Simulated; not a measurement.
# Magnons of Cr

Cr in the cubic space group Im3̄m, with a = 2.969 Å. Magnons computed with LDA, from exchange couplings between the atomic moments.

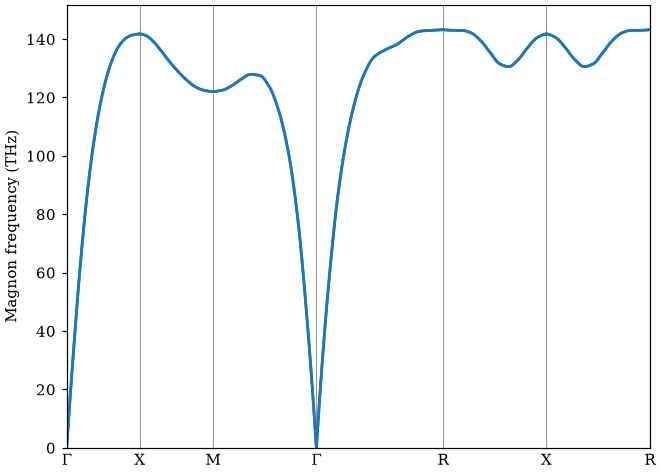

The order computed is antiferromagnetic, with moments of 1.19 μB on Cr. It is the lowest of the few orders that were tried for this material, which needn't be the order found in nature. Two branches, one for each magnetic atom of the cell and coinciding, reach up to 143.22 THz, at R. From Γ towards X the energy starts out roughly in proportion to the wavevector, as it should in an antiferromagnet. The path runs in the Brillouin zone of the magnetic cell, which is smaller than that of the crystal. Spin–orbit coupling, which would open a small gap at Γ, and the damping by electron–hole excitations are left out. In a metal that damping can wash out the upper part of the spectrum.

The run (SCF, exchange couplings and bands, from a saved state, LDA, spin-polarised, Cr, 2 atoms, k-mesh 12×12×12, cutoff 420 eV) took 2.6 min on 2 threads of Arm Neoverse V1, shared host. The earlier runs whose files it reads are not counted.
